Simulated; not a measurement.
# V_Ca-H in CaO (Fm-3m), charge 0, part 2 of 3

How does the lattice of CaO (Fm-3m) respond to V_Ca-H at charge 0, and which states lie at the filling edge? The model is a cell of 54 host atoms with 1 Ca taken out and 1 H put in.

Plane-wave PAW DFT, r2SCAN; relaxation and single points of a defect supercell.

So far. Step 2 (Relaxing the atoms, r2SCAN): After 60 cycles the residual stands at 0.13, against 0.43 at cycle 31 and a least value of 0.058. The cap of 60 cycles in the input ended the loop.

**3. Relaxing the atoms**

Level of this step: plane-wave PAW DFT, r2SCAN; relaxation of all atoms of a defect supercell; PAW set soft_1.

Random displacements of about 0.05 Å break the site symmetry at the start, so that the relaxation can reach a distorted minimum if there is one. Forces are taken at one point at (¼, ¼, ¼). The electron count is odd, so at least one spin is unpaired; this run locks the moment at 1 μB.

Run again with a Fermi–Dirac width of 0.01 eV in place of fixed occupations.

The input, q0_M1.relax_smeared/input.yaml:

```yaml
crystal:
  lattice:
    - [0.0, 7.19307716, 7.19307716]
    - [7.19307716, 0.0, 7.19307716]
    - [7.19307716, 7.19307716, 0.0]
  atoms:
    - { symbol: Ca, position: [0.0, 0.0, 0.0] }
    - { symbol: O, position: [0.16666667, 0.16666667, 0.16666667] }
    - { symbol: Ca, position: [0.0, 0.0, 0.33333333] }
    - { symbol: O, position: [0.16666667, 0.16666667, 0.5] }
    - { symbol: Ca, position: [0.0, 0.0, 0.66666667] }
    - { symbol: O, position: [0.16666667, 0.16666667, 0.83333333] }
    - { symbol: Ca, position: [0.0, 0.33333333, 0.0] }
    - { symbol: O, position: [0.16666667, 0.5, 0.16666667] }
    - { symbol: Ca, position: [0.0, 0.33333333, 0.33333333] }
    - { symbol: O, position: [0.16666667, 0.5, 0.5] }
    - { symbol: Ca, position: [0.0, 0.33333333, 0.66666667] }
    - { symbol: O, position: [0.16666667, 0.5, 0.83333333] }
    - { symbol: Ca, position: [0.0, 0.66666667, 0.0] }
    - { symbol: O, position: [0.16666667, 0.83333333, 0.16666667] }
    - { symbol: Ca, position: [0.0, 0.66666667, 0.33333333] }
    - { symbol: O, position: [0.16666667, 0.83333333, 0.5] }
    - { symbol: Ca, position: [0.0, 0.66666667, 0.66666667] }
    - { symbol: O, position: [0.16666667, 0.83333333, 0.83333333] }
    - { symbol: Ca, position: [0.33333333, 0.0, 0.0] }
    - { symbol: O, position: [0.5, 0.16666667, 0.16666667] }
    - { symbol: Ca, position: [0.33333333, 0.0, 0.33333333] }
    - { symbol: O, position: [0.5, 0.16666667, 0.5] }
    - { symbol: Ca, position: [0.33333333, 0.0, 0.66666667] }
    - { symbol: O, position: [0.5, 0.16666667, 0.83333333] }
    - { symbol: Ca, position: [0.33333333, 0.33333333, 0.0] }
    - { symbol: O, position: [0.5, 0.5, 0.16666667] }
    - { symbol: Ca, position: [0.33333333, 0.33333333, 0.33333333] }
    - { symbol: O, position: [0.5, 0.5, 0.5] }
    - { symbol: Ca, position: [0.33333333, 0.33333333, 0.66666667] }
    - { symbol: O, position: [0.5, 0.5, 0.83333333] }
    - { symbol: Ca, position: [0.33333333, 0.66666667, 0.0] }
    - { symbol: O, position: [0.5, 0.83333333, 0.16666667] }
    - { symbol: Ca, position: [0.33333333, 0.66666667, 0.33333333] }
    - { symbol: O, position: [0.5, 0.83333333, 0.5] }
    - { symbol: Ca, position: [0.33333333, 0.66666667, 0.66666667] }
    - { symbol: O, position: [0.5, 0.83333333, 0.83333333] }
    - { symbol: Ca, position: [0.66666667, 0.0, 0.0] }
    - { symbol: O, position: [0.83333333, 0.16666667, 0.16666667] }
    - { symbol: Ca, position: [0.66666667, 0.0, 0.33333333] }
    - { symbol: O, position: [0.83333333, 0.16666667, 0.5] }
    - { symbol: Ca, position: [0.66666667, 0.0, 0.66666667] }
    - { symbol: O, position: [0.83333333, 0.16666667, 0.83333333] }
    - { symbol: Ca, position: [0.66666667, 0.33333333, 0.0] }
    - { symbol: O, position: [0.83333333, 0.5, 0.16666667] }
    - { symbol: Ca, position: [0.66666667, 0.33333333, 0.33333333] }
    - { symbol: O, position: [0.83333333, 0.5, 0.5] }
    - { symbol: Ca, position: [0.66666667, 0.33333333, 0.66666667] }
    - { symbol: O, position: [0.83333333, 0.5, 0.83333333] }
    - { symbol: Ca, position: [0.66666667, 0.66666667, 0.0] }
    - { symbol: O, position: [0.83333333, 0.83333333, 0.16666667] }
    - { symbol: O, position: [0.83333333, 0.83333333, 0.5] }
    - { symbol: Ca, position: [0.66666667, 0.66666667, 0.66666667] }
    - { symbol: O, position: [0.83333333, 0.83333333, 0.83333333] }
    - { symbol: H, position: [0.569342, 0.569342, 0.430658] }
  host:
    repeats: [3, 3, 3]
    atoms:
      - { symbol: Ca, position: [0.0, 0.0, 0.0] }
      - { symbol: O, position: [0.5, 0.5, 0.5] }
basis:
  ecutwfc: 500
  xc_grid: 2
hamiltonian:
  xc: r2scan
  pseudopotentials: { kind: paw, paw: { folder: soft_1 } }
kpoints:
  mp_grid: { grid: [1, 1, 1], shift: [0.25, 0.25, 0.25] }
magnetization:
  spin_polarized: true
  initial_magnetization: 1
  spin_locking: { lock_magnetization: hard }
scf:
  occupations: { method: fermi_dirac, width: 0.01 }
  max_iter: 60
output:
  forces: true
  charged_corrections:
    epsilon: 3.85
    static_epsilon: 16.67
    defect_position: [0.666667, 0.666667, 0.333333]
relax:
  f_tol: 0.02
  max_steps: 80
  random_displacement: { amplitude: 0.05, seed: 3564 }
checkpoint:
  write: "../q0_M1.relax_smeared.run"
  compress: false
  write_wavefunctions: true
  write_every: 100000
```

Started as:

```console
$ dft run input.yaml --threads 4 --pin off --max-ram 15073MiB --backend cpu --events-out ev --progress --plain --runs-dir out
```

Numbers of over 12 decimals in the logs are rounded to 6 here.

Output:

```text
[...]
Crystal: 54 atoms, lattice volume = 744.345 Å³
Basis set: ecut = 500 eV, 18883 PW (Γ), exchange–correlation on 150×150×150 points (8 copies of the dense FFT grid, shifted against one another)
Bands: 266, of which v1, the nominal top of the filled ones, is band 212 counted from 1 (211 counted from 0)
Symmetry: 1 space group operations
k-points: 1
[...]
Starting moments: Σ|m| = 1 μB on 54 of 54 sites
[...]
SCF iter   1: F=—  HF=-62834.444077 eV  |F-HF|=—  |Δ(HF+E_count)|=         —  Δρ=4.80e-2 (↑4.32e-2 ↓4.80e-2)  dr2=6.41e1  dr2_τ=3.68e-1  dr2_m=3.87e-1  M=1.000 μB ∫|m|=1.084 μB  β_m=1.20  ethr=3.10e-3  ⟨swp⟩=10.0  Hψ=2752  notcnv=0  defer=69
[...]
SCF iter  23: F=-62826.733276 eV  HF=-62826.733276 eV  |F-HF|=7.63e-8  |Δ(HF+E_count)|=   1.36e-7  Δρ=3.38e-6 (↑1.82e-6 ↓3.38e-6)  dr2=1.66e-7  dr2_τ=3.06e-9  dr2_m=1.49e-8  M=1.000 μB ∫|m|=1.187 μB  ethr=2.36e-9  ⟨swp⟩=3.0  Hψ=1119  notcnv=0
SCF 1 converged in 23 iterations: F = -62826.733276 eV  dr2 = 1.66e-7
[...]
relax step   1: F+E_penalty+E_count = -62826.73327608 eV  Δ(F+E_penalty+E_count) = +0.000e0 eV  max|allowed force component| = 2.125e0 eV/Å  Δτ_max = 0.0000 Å  (23 SCF iters, dr2 threshold 1.00e-5 eV, accepted)
[... the SCF cycles and remarks between the steps are left out from here to the last step ...]
relax step   2: F+E_penalty+E_count = -62827.72536686 eV  Δ(F+E_penalty+E_count) = -9.921e-1 eV  max|allowed force component| = 1.156e0 eV/Å  Δτ_max = 0.1948 Å  (21 SCF iters, dr2 threshold 1.00e-4 eV, accepted)
relax step   3: F+E_penalty+E_count = -62827.95563987 eV  Δ(F+E_penalty+E_count) = -2.303e-1 eV  max|allowed force component| = 3.102e-1 eV/Å  Δτ_max = 0.0739 Å  (11 SCF iters, dr2 threshold 8.36e-5 eV, accepted)
relax step   4: F+E_penalty+E_count = -62827.96438190 eV  Δ(F+E_penalty+E_count) = -8.742e-3 eV  max|allowed force component| = 2.597e-1 eV/Å  Δτ_max = 0.0518 Å  (10 SCF iters, dr2 threshold 6.93e-6 eV, accepted)
relax step   5: F+E_penalty+E_count = -62827.96711065 eV  Δ(F+E_penalty+E_count) = -2.729e-3 eV  max|allowed force component| = 1.804e-2 eV/Å  Δτ_max = 0.0275 Å  (10 SCF iters, dr2 threshold 4.85e-6 eV, accepted)
iter 1 solved again at ethr=3.53e-11 eV; its pass at ethr=3.10e-3 eV (dr2=1.49e-7 eV) is discarded
[...]
SCF iter   2: F=-62827.967111 eV  HF=-62827.967111 eV  |F-HF|=2.81e-8  |Δ(HF+E_count)|=   1.54e-8  Δρ=1.86e-6 (↑1.86e-6 ↓1.86e-6)  dr2=7.98e-8  dr2_τ=1.10e-9  dr2_m=3.09e-10  M=1.000 μB ∫|m|=1.233 μB  ethr=2.36e-11  ⟨swp⟩=2.0  Hψ=1207  notcnv=0
SCF 6 converged in 2 iterations: F = -62827.967111 eV  dr2 = 7.98e-8
relax step   6: F+E_penalty+E_count = -62827.96711067 eV  Δ(F+E_penalty+E_count) = -2.093e-8 eV  max|allowed force component| = 1.805e-2 eV/Å  Δτ_max = 0.0000 Å  (2 SCF iters, accepted)
NSCF: frozen V_eff on 1 k-points
the band table was solved once a step of the walk had ended and its energy, with any forces and stress, was formed, with the checks that follow a solve (2313 applications of the Hamiltonian). They found nothing against the state; [...]
[...]
SCF iter   2: F=-62827.967111 eV  HF=-62827.967111 eV  |F-HF|=1.98e-8  |Δ(HF+E_count)|=   1.35e-8  Δρ=1.36e-6 (↑1.35e-6 ↓1.36e-6)  dr2=4.94e-8  dr2_τ=5.34e-10  dr2_m=1.09e-10  M=1.000 μB ∫|m|=1.233 μB  ethr=1.90e-11  ⟨swp⟩=3.0  Hψ=965  notcnv=0
SCF 7 converged in 2 iterations: F = -62827.967111 eV  dr2 = 4.94e-8
[...]
SCF converged after 2 iterations
Stability not checked: this state was not tested for a lower state beside it, because the mixer in use, unlike msr1, does not test its closes by its own steps (another_mixer; see scf.mixing.algorithm and scf.lower_state_search)
Magnetization: 1.0000 μB (212.0000 up, 211.0000 down)
Absolute magnetization: 1.2354 μB (∫|ρ↑−ρ↓|, with the PAW one-centre terms)
[...]
Per-site moments (μB) at R_I (Å): [(-0.0010147, 0.923962), (0.056957, 0.987640), (-0.000744741, 0.987214), [... 51 left out ...]
Free energy (F): -62827.967111 eV
[...]
Internal energy: -62827.965185 eV  (E = F + TS)
E sigma→0 (E₀):  -62827.966148 eV
Entropy (-TS):   -0.001926 eV (-0.036 meV/atom)
Fermi energy:    7.081317 (↑ 9.418665, ↓ 7.081306) eV
[...]
--- Forces (eV/Å), atoms counted from 1 ---
  atom   1  Ca     0.00078754    -0.00325625     0.01203695
  atom   2  O      0.00379115     0.00306226    -0.00188422
  [... 25 atoms left out ...]
  atom  28  O     -0.00175462     0.00082267    -0.00191252
  [... 3 atoms left out ...]
  atom  32  O      0.00059049     0.00776202    -0.00119025
  atom  33  Ca     0.00068856    -0.00743278    -0.00213941
  atom  34  O     -0.01068292    -0.00220407    -0.00020318
  atom  35  Ca     0.01650179     0.00262959    -0.00039951
  [... 8 atoms left out ...]
  atom  44  O      0.00999286     0.00116464    -0.00531226
  atom  45  Ca    -0.01814958     0.00361336     0.00055964
  atom  46  O     -0.00239616    -0.00890564    -0.00220248
  [... 3 atoms left out ...]
  atom  50  O      0.00361810     0.00125603     0.00551690
  [... 3 atoms left out ...]
  atom  54  H     -0.00287317     0.00129637     0.00171763
  max |Σ_I F_I| component: 4.04e-2 eV/Å
--- Band table (eV) ---
[...]
--- Relaxed structure (6 steps of the walk, 6 accepted, 0 SCFs on fresh bases) ---
  F+E_penalty+E_count = -62827.96711067 eV   max|allowed force component| = 1.805e-2 eV/Å
  atoms:
    - { symbol: Ca, position: [0.001443, 0.000239, -0.000455] }
    - { symbol: O, position: [0.167097, 0.165935, 0.166877] }
    [... 25 atoms left out ...]
    - { symbol: O, position: [0.505140, 0.504209, 0.495750] }
    [... 3 atoms left out ...]
    - { symbol: O, position: [0.487200, 0.842333, 0.157797] }
    - { symbol: Ca, position: [0.329584, 0.672757, 0.327281] }
    - { symbol: O, position: [0.487474, 0.842515, 0.513251] }
    - { symbol: Ca, position: [0.329549, 0.672719, 0.671260] }
    [... 8 atoms left out ...]
    - { symbol: O, position: [0.843480, 0.486135, 0.157719] }
    - { symbol: Ca, position: [0.673772, 0.328626, 0.327355] }
    - { symbol: O, position: [0.843593, 0.486469, 0.513208] }
    [... 3 atoms left out ...]
    - { symbol: O, position: [0.845708, 0.844576, 0.155398] }
    [... 3 atoms left out ...]
    - { symbol: H, position: [0.572595, 0.572054, 0.428254] }
```

Elapsed: 4.8 min, on 4 threads of Arm Neoverse V2, shared host; peak memory 3.1 GiB.

Relaxation path:

```csv
step,energy less that of the first step (eV),largest force component (eV/Å)
1,0.0000,2.1250
2,-0.9921,1.1565
3,-1.2224,0.3102
4,-1.2311,0.2597
5,-1.2338,0.0180
6,-1.2338,0.0181
```

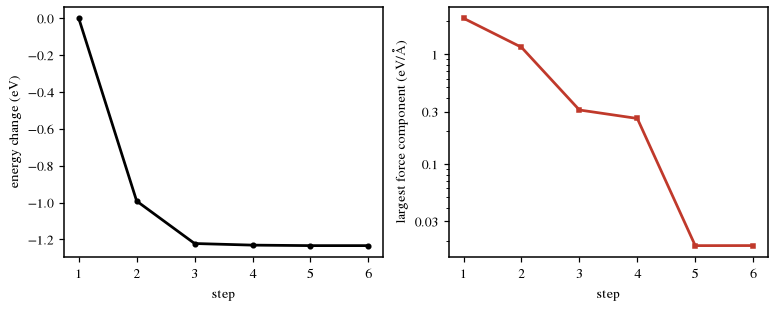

Energy and largest force along the relaxation.

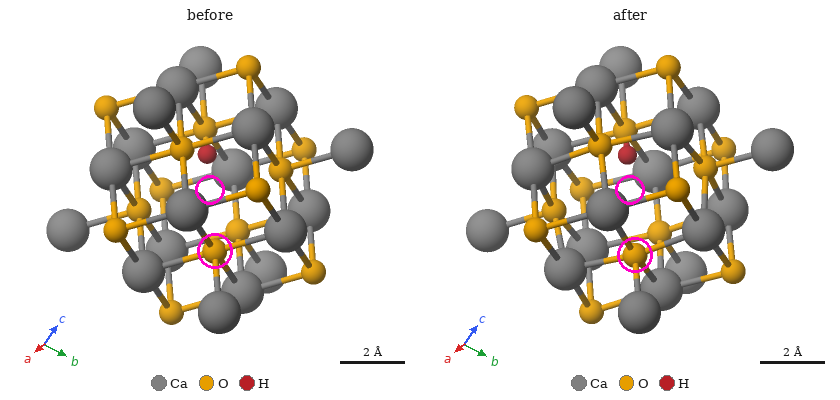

Before and after: the atoms that start within 5 Å of the centre. O50, which moves most, is ringed if it is among them. A ring with no atom in it marks the empty centre.

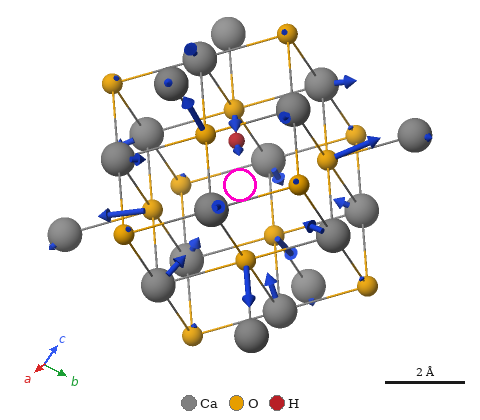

Displacements in the relaxation from the typed sites near the centre, exaggerated, the mean shift taken out; the longest in the cell stands for 0.17 Å. A ring marks the centre wherever it is empty.

The atoms that moved most (Å, from the sites as typed, ahead of the random displacement, the mean shift of all atoms taken out):

```csv
atom,dx,dy,dz,length
O50,0.001,0.001,0.167,0.167
O44,-0.163,0.002,-0.029,0.166
O32,0.002,-0.163,-0.030,0.166
O34,0.162,-0.002,-0.026,0.164
O46,-0.002,0.162,-0.026,0.164
Ca13,0.069,0.001,-0.059,0.091
Ca37,0.001,0.068,-0.058,0.090
Ca15,0.000,-0.068,-0.057,0.089
```

The largest force component ends at 0.0181 eV/Å, within the tolerance of 0.02 eV/Å. The energy fell by 1.23 eV, counted from the randomly displaced start.

The atoms nearest to the centre after the run:

```csv
atom,distance (Å)
H54,1.357
O28,2.330
O32,2.554
O34,2.559
O44,2.562
O46,2.567
O50,2.568
Ca37,3.298
Ca13,3.302
Ca39,3.304
Ca15,3.309
Ca21,3.329
Ca49,3.331
Ca52,3.338
Ca9,3.340
```

Neighbours of the added atoms: H54: O28 0.97, Ca35 2.68, Ca33 2.68 Å.

(Continued in part 3 of 3.)

[Logs are printed without paths, hosts, clocks, repeated set-up lines and the standing remarks that a program may print on its own settings, such as how far it seeks lower states.]

[Hosts, paths, dates, database ids (printed as entryN), source tags and the programs' standing remarks are cut or masked in the printed files.]

[A defect's name tells the site on which it was built; relaxed atoms can leave that site.]

[For some hosts the program warned that the k-mesh of the response run may be too coarse for force constants and the static dielectric constant; such warnings are not shown here.]
